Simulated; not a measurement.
# In₂O₃: Seebeck coefficient against doping

In₂O₃, trigonal, space group R3̄c (No. 167), a = 5.513 Å and c = 14.535 Å. The bands were computed in the unnamed code with PBEsol on 12 × 12 × 12 k-points. The curves assume rigid bands and one relaxation time τ for all carriers. The cell was relaxed with the same functional.

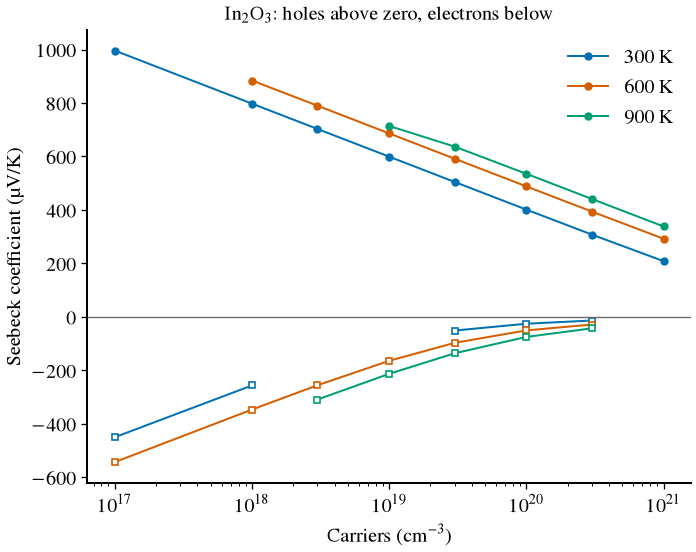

With 10²⁰ carriers per cm³ at 300 K, holes give 401 µV/K and electrons −26 µV/K. The larger value goes with the band edge that holds more states: the density-of-states masses at 300 K are 15 m_e for holes and 0.15 m_e for electrons, all valleys counted. Between 10¹⁸ and 10¹⁹ cm⁻³ |S| of holes falls by 198 µV/K, close to (k_B/e) ln 10 = 198 µV/K, the step per tenfold doping when carriers are few enough for Boltzmann statistics. At every doping shown |S| is larger at 900 K than at 300 K. Points that the mesh of k-points doesn't resolve are missing. Hot, lightly doped points are missing where electrons and holes conduct together: their S depends on the gap, and PBEsol tends to make it too small. Spin–orbit coupling is left out; it would split the bands at the edges, which can change the curves for holes most.

Measured cost of this study's runs, whether or not they are used above (unnamed code, PBEsol, In2O3, 10 atoms, k-mesh 6×6×6, cutoff 600 eV), all on 4 threads of Arm Neoverse V2, shared host:

| run | dense mesh | runs | wall time |
| --- | --- | --- | --- |
| SCF | – | 1 | 4.9 s |
| cell relaxation | – | 2 | 13 to 24 s each |
| SCF, dense-mesh levels and bands, from a saved state | 12×12×12 | 1 | 26 s |
| SCF and states at listed k-points, from a saved state | – | 3 | 7.4 to 20 s each |

Each time is that of one step. Some steps read the files of earlier runs, which need not all be listed here.
